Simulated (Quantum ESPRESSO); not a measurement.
# Zone-centre vibrations of InP

InP, cubic, space group F4̄3m (No. 216), with a = 5.961 Å. The modes were computed with PBE in Quantum ESPRESSO, at the computed lattice constants. Each line is drawn with a width of 10 cm⁻¹, chosen for the plot; the lines are those of transverse modes, and the longitudinal ones of polar modes lie higher.

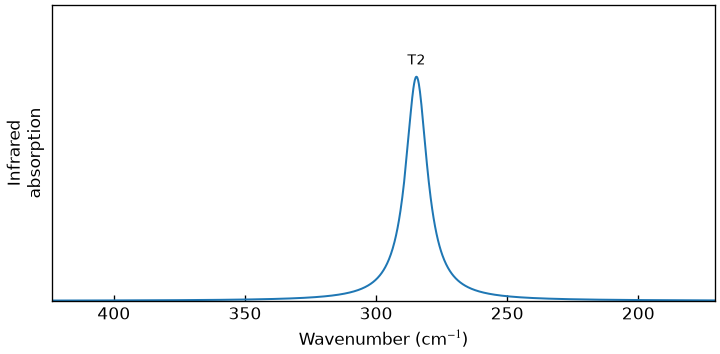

With two atoms in the primitive cell there are 3 optical modes. The two transverse ones lie at 284.6 cm⁻¹; the longitudinal one is lifted by its electric field.

Measured cost of this study's runs, whether or not they are used above (PBE, InP, 2 atoms, k-mesh 10×10×10, cutoff 70 Ry), on shared hosts:

| program | run | hardware | wall time |
| --- | --- | --- | --- |
| Quantum ESPRESSO's pw.x | SCF | 4 MPI ranks of Intel Xeon at 2.50GHz (Skylake/Cascade Lake) | 30 s |
| Quantum ESPRESSO's ph.x | phonons by linear response | 4 MPI ranks of Intel Xeon at 2.50GHz (Skylake/Cascade Lake) | 11 min |
| Quantum ESPRESSO's dynmat.x | zone-centre modes, IR and Raman | 1 thread of Intel Xeon at 2.50GHz (Skylake/Cascade Lake) | 0.74 s |

Each time is that of one step. Some steps read the files of earlier runs, which need not all be listed here.

[This study's Quantum ESPRESSO runs used version 7.5.]
